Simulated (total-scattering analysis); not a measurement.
# The rock-salt solid solution Li(I₀.₆₁,Cl₀.₃₉) from 200 to 1100 K: peaks of G(r) and thermal motion

512 atoms of the rock-salt solid solution Li(I₀.₆₁,Cl₀.₃₉) were heated step by step at zero pressure. The method: classical molecular dynamics, Lennard-Jones and Coulomb ion parameters for SPC/E (Joung and Cheatham, J. Phys. Chem. B 112, 9020 (2008)), full charges. On the left stands the X-ray G(r) at four temperatures, each an average over 5.2 ps, on the right the mean square displacement along one direction. The run at 600 K is left out, neither a sound crystal nor a full liquid.

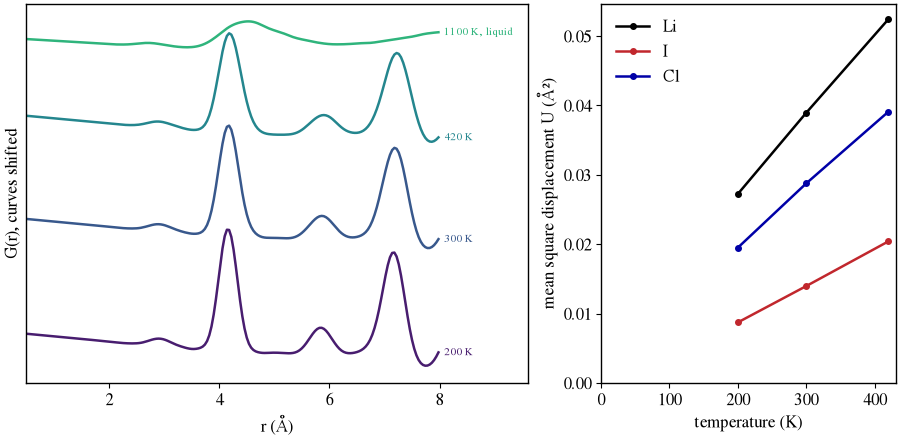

The peaks of G(r) are the distances between atoms; small ripples between them can come from the limited range of Q. Heating makes them wider and lower, since every atom swings further: U of Li grows from 0.027 Å² at 200 K to 0.052 Å² at 420 K. Over that range T rises 2.1-fold and U between 1.9-fold (Li) and 2.3-fold (I), in proportion, as for harmonic springs. The motion is classical, so U goes to zero with the temperature; real atoms keep their zero-point motion. The crystal still holds at 420 K, and the run at 1100 K is liquid. A periodic crystal has no surface where melting could begin and overheats, so these runs only say that the potential's melting point lies below 1100 K.

Unless a measurement is named, the values are calculated.

Run time: 98 s on 1 thread of Arm Neoverse V1, shared host (LAMMPS, dynamics of 58500 steps in all, Li256I155Cl101, 512 atoms).
